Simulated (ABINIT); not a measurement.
# PtS₂: electron bands

PtS₂, trigonal, space group P3̄m1 (No. 164), a = 3.549 Å and c = 5.597 Å. The plot shows bands taken from an LDA calculation by ABINIT (a plane-wave cutoff of 925 eV). Dots are the computed points. Zero is the top of the valence band.

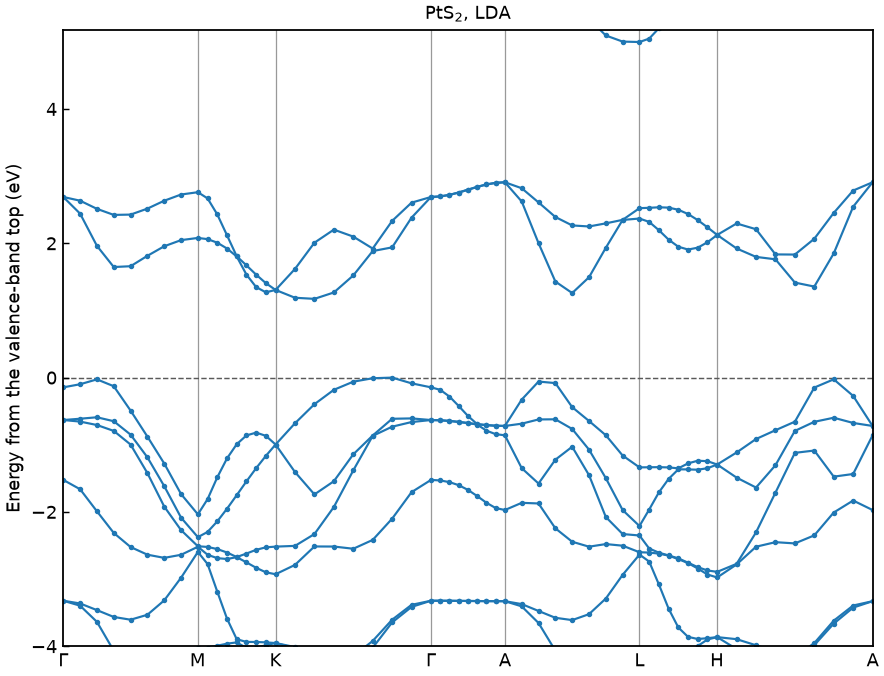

On the lines shown, the highest filled state is between Γ and K (about 25 % of the way from Γ), the lowest empty one between K and Γ (about 25 % of the way from K). That makes an indirect gap of 1.17 eV. Vertical transitions start at 1.45 eV, between K and Γ (about 38 % of the way from K). LDA as a rule gives too small a gap, so the measured one is probably larger. Spin–orbit coupling is left out; with Pt in the crystal it would split and shift some of these bands, gaps included.

| point | highest filled (eV) | lowest empty (eV) | difference (eV) |
| --- | --- | --- | --- |
| Γ | −0.14 | 2.69 | 2.83 |
| M | −2.04 | 2.08 | 4.12 |
| K | −1.00 | 1.31 | 2.30 |
| A | −0.72 | 2.91 | 3.63 |
| L | −1.34 | 2.37 | 3.71 |
| H | −1.29 | 2.12 | 3.42 |

Wall times in the study that this comes from, which may hold more runs than are used here (ABINIT, LDA, PtS2, 3 atoms, cutoff 34 Ha), all on 8 MPI ranks of Arm Neoverse V1, shared host:

| run | k-mesh | wall time |
| --- | --- | --- |
| SCF | 6×6×4 | 13 s |
| bands | – | 19 s |

Each time is that of one step. Some steps read the files of earlier runs, which need not all be listed here.
